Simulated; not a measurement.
**Run report: MgAl₁₂, geometry relaxation (part 1 of 2)**

System: MgAl₁₂ (slab, 13 atoms in the cell).
Method: DFT LDA, scalar-relativistic, plane waves, PAW, PAW set soft_1, no spin polarisation.

The structure derives from an entry of the Crystallography Open Database. The input holds or restrains some coordinates. Forces given for the steps count only the free coordinates. Figures and captions count atoms from 1; the log counts them from 0 in places.

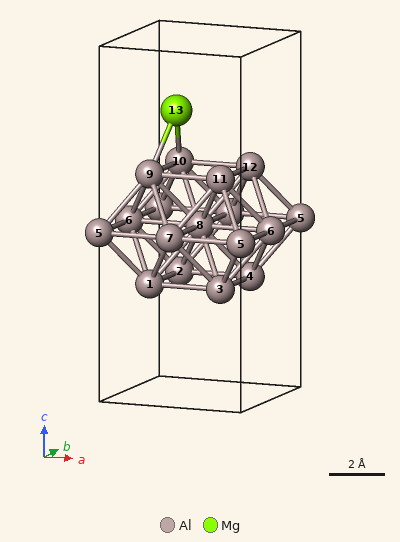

The starting structure (ball-and-stick view of the cell of the calculation, with the vacuum cut short, seen slightly off an axis; atoms are numbered from 1 in the order of the input). An atom can appear more than once, as a periodic image. Near neighbours in the periodic cell (some may lie outside the picture): Al has 8 Al at 2.82 to 2.86 Å; Al has 12 Al at 2.82 to 2.86 Å; Al has 8 Al at 2.82 to 2.86 Å and 1 Mg at 2.63 Å; Mg has 2 Al at 2.63 Å.

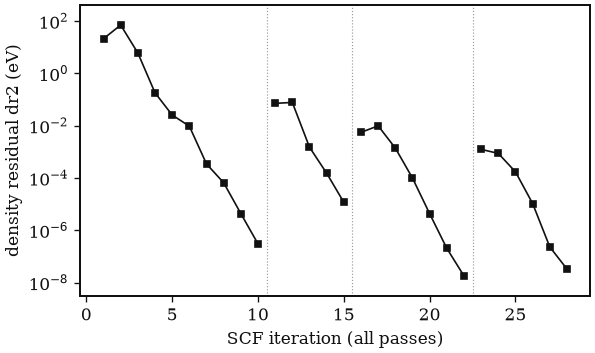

Convergence of the self-consistent field: density residual dr2 against the SCF iteration. The dotted lines part the SCF passes of the relaxation: geometry steps, rejected trials and re-solves on a re-selected basis. The passes take 10, 5, 7 and 6 iterations.

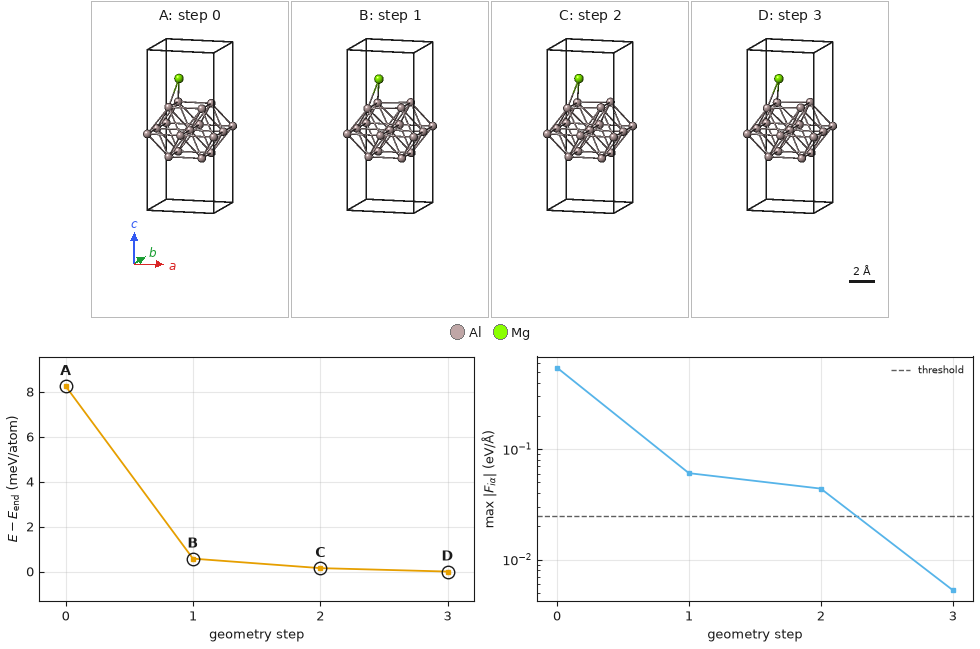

Frames of the restrained relaxation (ball-and-stick view of the cell of the calculation, with the vacuum cut short, seen slightly off an axis) above the curves, on which the letters mark them (the first geometry is step 0 here and step 1 in the log).

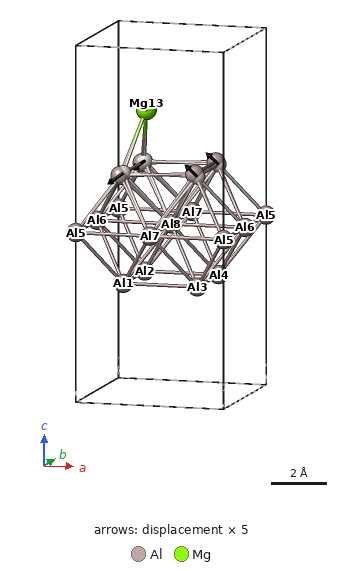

Start (faint) and end (solid) with the displacements as black arrows, magnified 5 times (ball-and-stick view of the cell of the calculation, with the vacuum cut short, seen slightly off an axis). The largest moves, 0.15 Å, are those of Al9 and Al10. Largest moves by element: Al 0.15 Å, Mg 0.02 Å. The cell doesn't change. Among the contacts that change: Al5–Al10 2.860 → 2.720 Å, Al5–Al11 2.860 → 2.973 Å, Al9–Al10 2.817 → 2.923 Å, Al10–Mg13 2.629 → 2.731 Å. After 3 geometry steps the energy has fallen by 8.3 meV per atom. Largest force component: 0.55 eV/Å at the start, 0.0053 eV/Å at the end. (Atoms are counted from 1 in the order of the input.)

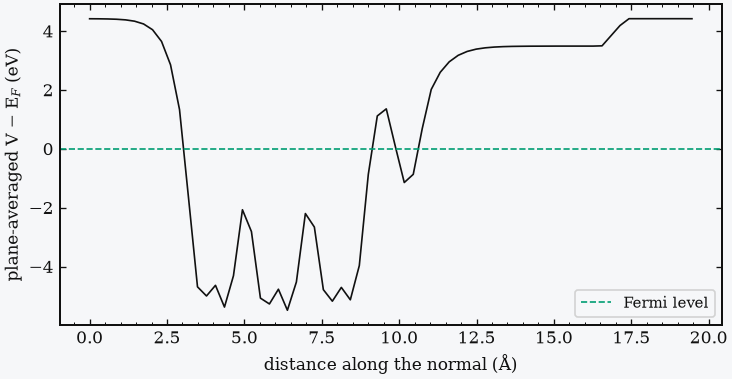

Plane average of the electrostatic potential energy of an electron across the cell, from the Fermi level. The vacuum level lies 3.49 eV above the Fermi level on the upper side and 4.42 eV on the lower.

The input that produced these results follows, with the program's output.

## Input file
```yaml
crystal:
  lattice:
    - [5.634373102, 0.0, 0.0]
    - [0.0, 5.634373102, 0.0]
    - [0.0, 0.0, 19.6039189496]
  atoms:
    - { symbol: Al, position: [0.25, 0.25, 0.2040408354] }
    - { symbol: Al, position: [0.25, 0.75, 0.2040408354] }
    - { symbol: Al, position: [0.75, 0.25, 0.2040408354] }
    - { symbol: Al, position: [0.75, 0.75, 0.2040408354] }
    - { symbol: Al, position: [0.0, 0.0, 0.3086915083] }
    - { symbol: Al, position: [0.0, 0.5, 0.3086915083] }
    - { symbol: Al, position: [0.5, 0.0, 0.3086915083] }
    - { symbol: Al, position: [0.5, 0.5, 0.3086915083] }
    - { symbol: Al, position: [0.25, 0.25, 0.4133825982] }
    - { symbol: Al, position: [0.25, 0.75, 0.4133825982] }
    - { symbol: Al, position: [0.75, 0.25, 0.4133825982] }
    - { symbol: Al, position: [0.75, 0.75, 0.4133825982] }
    - { symbol: Mg, position: [0.3333333333, 0.5, 0.5240570331] }
basis:
  ecutwfc: 420
kpoints:
  mp_grid: { grid: [5, 5, 1] }
hamiltonian:
  xc: lda
  pseudopotentials: { kind: paw, paw: { folder: soft_1 } }
scf:
  occupations: { method: gaussian, width: 0.1 }
output:
  forces: true
  eigenvalues: true
relax:
  adjacent_minimum: "off"
  f_tol: 0.025
  max_steps: 30
  constraints: [{ sites: [0, 1, 2, 3, 4, 5, 6, 7] }, { sites: [12], fix: xy }]
efield:
  axis: 3
  dipole_correction: true
  ramp_width: 0.04
```

Command:
```bash
dft run input.yaml --threads 1 --pin off --max-ram 3072MiB --backend cpu --events-out ev --progress --plain --runs-dir out
```

## The program's output
```
Warning: [file] the record states the generating functional pbe (its physics header spells it `PBE`), which answers neither for hamiltonian.xc's functional nor for the lda family's — results may be inconsistent (PPs are generated against a specific XC)
Warning: [file] the record states the generating functional pbe (its physics header spells it `PBE`), which answers neither for hamiltonian.xc's functional nor for the lda family's — results may be inconsistent (PPs are generated against a specific XC)
Engine: dft, aarch64-unknown-linux-gnu
Pseudopotentials: kind: paw
Pseudopotential: Al, paw, valence charge 3, recommended cutoff 420 eV (normal), [file]
Pseudopotential: Mg, paw, valence charge 10, recommended cutoff 420 eV (normal), [file]
Functional definition: SPW92
  exchange = slater_x
  correlation = pw_c
Crystal: 13 atoms, lattice volume = 622.349 Å³
Basis set: ecut = 420 eV, 12149 PW (Γ)
Bands: 36, of which v1, the nominal top of the filled ones, is band 23 counted from 1 (22 counted from 0)
Symmetry: 2 space group operations
Space group: Pm (ITA 6), of the structure as read, at distance tolerance 8.5e-5 Å
k-points: 9 of 25 (time reversal used)
Non-local potential: Al, projectors of the file, l = 0: 2, l = 1: 2, l = 2: 1
Non-local potential: Mg, projectors of the file, l = 0: 3, l = 1: 2, l = 2: 1
PAW form: soft (Blöchl's): semilocal exchange-correlation on the pseudo side does not see the compensation charge
PAW frozen core: Al, regenerated for the run's functional, and the local potential with it (the file was generated under x = pbe(κ = 0.804, μ = 0.2195149727645171), c = pbe(β = 0.06672455060314922))
PAW frozen core: Mg, regenerated for the run's functional, and the local potential with it (the file was generated under x = pbe(κ = 0.804, μ = 0.2195149727645171), c = pbe(β = 0.06672455060314922))
PAW one-centre angular grid: Al, 110 points (default); XC on 64 Gauss nodes
PAW one-centre angular grid: Mg, 110 points (default); XC on 64 Gauss nodes
Initial density: superposition of atomic densities (neutral atoms: chi_scale 0, normalization atom)
Initial wavefunctions: pseudopotential atomic-orbital guess
Functional: x = slater, c = lda
SCF iter   1: F=—  HF=-8055.030751 eV  |F-HF|=—  |Δ(HF+E_count)|=         —  Δρ=1.71e-2  dr2=2.12e1  ethr=3.10e-3  p=-0.000 e·Å  D=-4.17e-7 V/Å  ΔV_dip=0.00 eV  dr2_dipole=2.34e0  V_vac-E_F(+/−)=6.34/6.34 eV  ⟨swp⟩=10.0  Hψ=1908  notcnv=0
efield: sawtooth ramp at fractional position 0.8440 (placed from the atoms, in the widest stretch of the axis that holds none; the zero of the levels goes with the place), width 0.0400; the density the first Hamiltonian is built on has a dipole p = -0.000 e·Å; the dipole correction subtracts the counter field D = -4.17e-7 V/Å, which shifts the + side's vacuum level by +0.00 eV against the − side's; the planar-averaged density in the ramp window peaks in size at 1.8e-6 e/Å³
preconditioner: auto → LDOS  [metal: Δε(μ)=0.043 eV  Ē_g=6.223 eV  σ=0.100 eV  W_gap=0.24  n_scr=66 (ndim 8)  ℏωp=9.2 eV  f_vac=0.463  D(μ)=6.40/eV (n_scr^D=28)  β→1.0]
SCF iter   2: F=—  HF=-8056.397531 eV  |F-HF|=—  |Δ(HF+E_count)|=    1.37e0  Δρ=2.02e-2  dr2=7.07e1  ethr=3.10e-3  p=1.011 e·Å  D=2.94e-1 V/Å  ΔV_dip=-5.77 eV  dr2_dipole=5.02e1  V_vac-E_F(+/−)=-0.68/5.09 eV  ⟨swp⟩=15.6  Hψ=2482  notcnv=0  defer=41  recentre
SCF iter   3: F=—  HF=-8052.083006 eV  |F-HF|=—  |Δ(HF+E_count)|=    4.31e0  Δρ=8.57e-3  dr2=6.05e0  ethr=3.10e-3  p=0.066 e·Å  D=1.92e-2 V/Å  ΔV_dip=-0.38 eV  dr2_dipole=1.67e0  V_vac-E_F(+/−)=4.81/5.18 eV  ⟨swp⟩=9.2  Hψ=1467  notcnv=0  defer=51
SCF iter   4: F=—  HF=-8051.250261 eV  |F-HF|=—  |Δ(HF+E_count)|=   8.33e-1  Δρ=1.66e-3  dr2=1.81e-1  ethr=3.10e-3  p=0.013 e·Å  D=3.78e-3 V/Å  ΔV_dip=-0.07 eV  dr2_dipole=9.84e-2  V_vac-E_F(+/−)=4.46/4.54 eV  ⟨swp⟩=5.1  Hψ=774  notcnv=0  defer=51
SCF iter   5: F=—  HF=-8051.228115 eV  |F-HF|=—  |Δ(HF+E_count)|=   2.21e-2  Δρ=8.47e-4  dr2=2.56e-2  ethr=3.93e-4  p=0.096 e·Å  D=2.80e-2 V/Å  ΔV_dip=-0.55 eV  dr2_dipole=8.28e-4  V_vac-E_F(+/−)=3.93/4.49 eV  ⟨swp⟩=3.6  Hψ=427  notcnv=0  defer=52
SCF iter   6: F=—  HF=-8051.228027 eV  |F-HF|=—  |Δ(HF+E_count)|=   8.74e-5  Δρ=4.58e-4  dr2=9.58e-3  ethr=5.56e-5  p=0.161 e·Å  D=4.68e-2 V/Å  ΔV_dip=-0.92 eV  dr2_dipole=1.17e-3  V_vac-E_F(+/−)=3.52/4.44 eV  ⟨swp⟩=3.0  Hψ=478  notcnv=0  defer=50
SCF iter   7: F=—  HF=-8051.226454 eV  |F-HF|=—  |Δ(HF+E_count)|=   1.57e-3  Δρ=1.02e-4  dr2=3.44e-4  ethr=2.08e-5  p=0.177 e·Å  D=5.16e-2 V/Å  ΔV_dip=-1.01 eV  dr2_dipole=1.45e-4  V_vac-E_F(+/−)=3.42/4.44 eV  ⟨swp⟩=2.6  Hψ=461  notcnv=0  defer=51
SCF iter   8: F=—  HF=-8051.226459 eV  |F-HF|=—  |Δ(HF+E_count)|=   5.24e-6  Δρ=4.20e-5  dr2=6.56e-5  ethr=7.48e-7  p=0.177 e·Å  D=5.16e-2 V/Å  ΔV_dip=-1.01 eV  dr2_dipole=3.52e-5  V_vac-E_F(+/−)=3.42/4.44 eV  ⟨swp⟩=2.3  Hψ=479  notcnv=0  defer=51
SCF iter   9: F=—  HF=-8051.226565 eV  |F-HF|=—  |Δ(HF+E_count)|=   1.06e-4  Δρ=1.10e-5  dr2=4.34e-6  ethr=3.40e-8  p=0.174 e·Å  D=5.07e-2 V/Å  ΔV_dip=-0.99 eV  dr2_dipole=1.10e-6  V_vac-E_F(+/−)=3.44/4.44 eV  ⟨swp⟩=24.2  Hψ=2877  notcnv=0
SCF iter  10: F=-8051.226573 eV  HF=-8051.226573 eV  |F-HF|=7.19e-8  |Δ(HF+E_count)|=   8.59e-6  Δρ=3.60e-6  dr2=3.02e-7  ethr=9.43e-9  p=0.173 e·Å  D=5.04e-2 V/Å  ΔV_dip=-0.99 eV  dr2_dipole=1.23e-9  V_vac-E_F(+/−)=3.45/4.44 eV  ⟨swp⟩=9.0  Hψ=1490  notcnv=0
SCF 1 converged in 10 iterations: F = -8051.226573 eV  dr2 = 3.02e-7
  greatest PAW one-centre occupation: 1.000 electrons in one spin orbital (limit 2), on the Mg atom at site 12 (counted from 0), in its partial waves of l = 0
relax step   1: F+E_penalty+E_count = -8051.22657350 eV  Δ(F+E_penalty+E_count) = +0.000e0 eV  max|allowed force component| = 5.471e-1 eV/Å  Δτ_max = 0.0000 Å  (10 SCF iters, dr2 threshold 1.56e-5 eV, accepted)
Initial density: handed on by an earlier stage of this run
Initial wavefunctions: those handed on with the density
iter 1 solved again at ethr=1.69e-4 eV; its pass at ethr=3.10e-3 eV (dr2=7.76e-2 eV) is discarded
SCF iter   1: F=—  HF=-8051.346713 eV  |F-HF|=—  |Δ(HF+E_count)|=         —  Δρ=1.98e-3  dr2=7.14e-2  ethr=1.69e-4  p=0.173 e·Å  D=5.04e-2 V/Å  ΔV_dip=-0.99 eV  dr2_dipole=1.72e-4  V_vac-E_F(+/−)=3.43/4.42 eV  ⟨swp⟩=1.4  Hψ=1321  notcnv=0  defer=43
efield: sawtooth ramp at fractional position 0.8440 (handed on by an earlier solve), width 0.0400; the density the first Hamiltonian is built on has a dipole p = 0.173 e·Å; the dipole correction subtracts the counter field D = 5.04e-2 V/Å, which shifts the + side's vacuum level by -0.99 eV against the − side's; the planar-averaged density in the ramp window peaks in size at 5.1e-6 e/Å³
preconditioner: auto → LDOS  [metal: Δε(μ)=0.089 eV  Ē_g=5.847 eV  σ=0.100 eV  W_gap=0.45  n_scr=66 (ndim 8)  ℏωp=9.2 eV  f_vac=0.480  D(μ)=2.89/eV (n_scr^D=4)  β→1.0]
SCF iter   2: F=—  HF=-8051.344518 eV  |F-HF|=—  |Δ(HF+E_count)|=   2.19e-3  Δρ=1.61e-3  dr2=7.74e-2  ethr=1.55e-4  p=0.171 e·Å  D=4.97e-2 V/Å  ΔV_dip=-0.97 eV  dr2_dipole=4.68e-3  V_vac-E_F(+/−)=3.47/4.44 eV  ⟨swp⟩=2.7  Hψ=641  notcnv=0  defer=43
SCF iter   3: F=—  HF=-8051.326638 eV  |F-HF|=—  |Δ(HF+E_count)|=   1.79e-2  Δρ=2.47e-4  dr2=1.50e-3  ethr=1.55e-4  p=0.165 e·Å  D=4.81e-2 V/Å  ΔV_dip=-0.94 eV  dr2_dipole=2.14e-4  V_vac-E_F(+/−)=3.47/4.42 eV  ⟨swp⟩=2.0  Hψ=425  notcnv=0  defer=43
SCF iter   4: F=—  HF=-8051.326382 eV  |F-HF|=—  |Δ(HF+E_count)|=   2.56e-4  Δρ=7.32e-5  dr2=1.52e-4  ethr=3.27e-6  p=0.167 e·Å  D=4.85e-2 V/Å  ΔV_dip=-0.95 eV  dr2_dipole=5.40e-5  V_vac-E_F(+/−)=3.47/4.42 eV  ⟨swp⟩=2.2  Hψ=512  notcnv=0  defer=44
SCF iter   5: F=-8051.326366 eV  HF=-8051.326371 eV  |F-HF|=5.32e-6  |Δ(HF+E_count)|=   1.10e-5  Δρ=2.32e-5  dr2=1.17e-5  ethr=4.07e-8  p=0.165 e·Å  D=4.81e-2 V/Å  ΔV_dip=-0.94 eV  dr2_dipole=2.65e-7  V_vac-E_F(+/−)=3.48/4.42 eV  ⟨swp⟩=15.2  Hψ=2068  notcnv=0
SCF 2 converged in 5 iterations: F = -8051.326366 eV  dr2 = 1.17e-5
relax step   2: F+E_penalty+E_count = -8051.32636591 eV  Δ(F+E_penalty+E_count) = -9.979e-2 eV  max|allowed force component| = 6.056e-2 eV/Å  Δτ_max = 0.1377 Å  (5 SCF iters, dr2 threshold 1.87e-5 eV, accepted)
```

Timing: the LDA relaxation behind this (13 atoms in its input) took 82 s of wall time on one thread of Arm Neoverse V1, with a peak memory of 0.58 GiB. The host was shared, and the program was a development build.
